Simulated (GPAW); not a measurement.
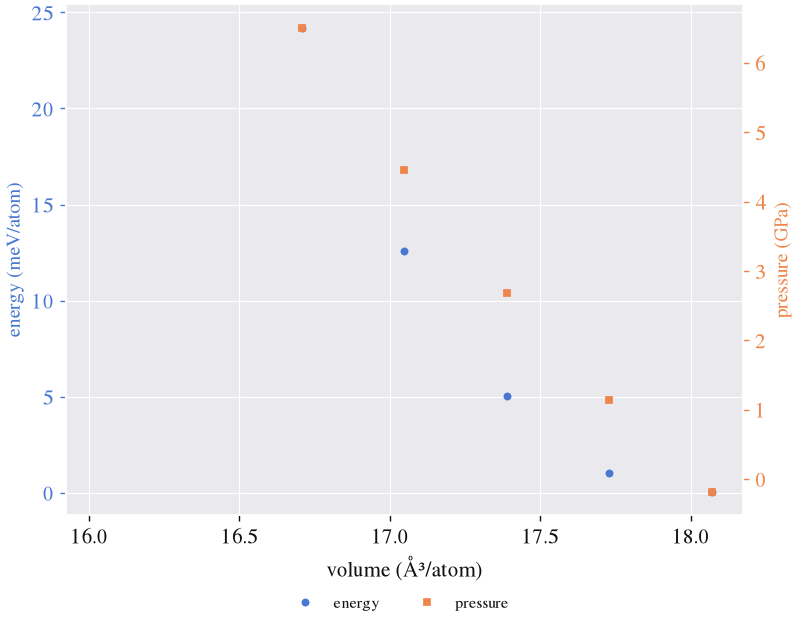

The picture above shows the energy and pressure against volume for Ag, space group Fm-3m (No. 225).

Cell as given: a = 2.889 Å, b = 2.889 Å, c = 2.889 Å, α = 60.00°, β = 60.00°, γ = 60.00°; 1 atom.

Calculation (GPAW 26.7.0): PAW DFT in plane waves, on a grid or in atomic orbitals, no spin polarisation; energies at scaled volumes of the given cell, shape and fractions fixed, counted from the fit's minimum, third-order Birch-Murnaghan fit. Level: RPBE with D3.

k mesh 11×11×11; occupations Fermi–Dirac; smearing width 0.05 eV; potentials GPAW PAW data sets (gpaw data 1.2.1); wave cutoff 600 eV; program settings basis pw.

The points at volume 16.03 Å³/atom and 16.37 Å³/atom are left out of the plot. What values does the calculation give there?

```json
{"volume (Å³/atom)": "16.03", "energy (meV/atom)": "62.21", "pressure (GPa)": "11.62"}
{"volume (Å³/atom)": "16.37", "energy (meV/atom)": "40.53", "pressure (GPa)": "8.89"}
```

Note: the fit and the printed pressures don't fully agree, or the minimum lies near the end of the range.

Timing: the RPBE+D3 equation of state behind this took 90 s of wall time on one thread of Arm Neoverse V1. The host was shared with other jobs.
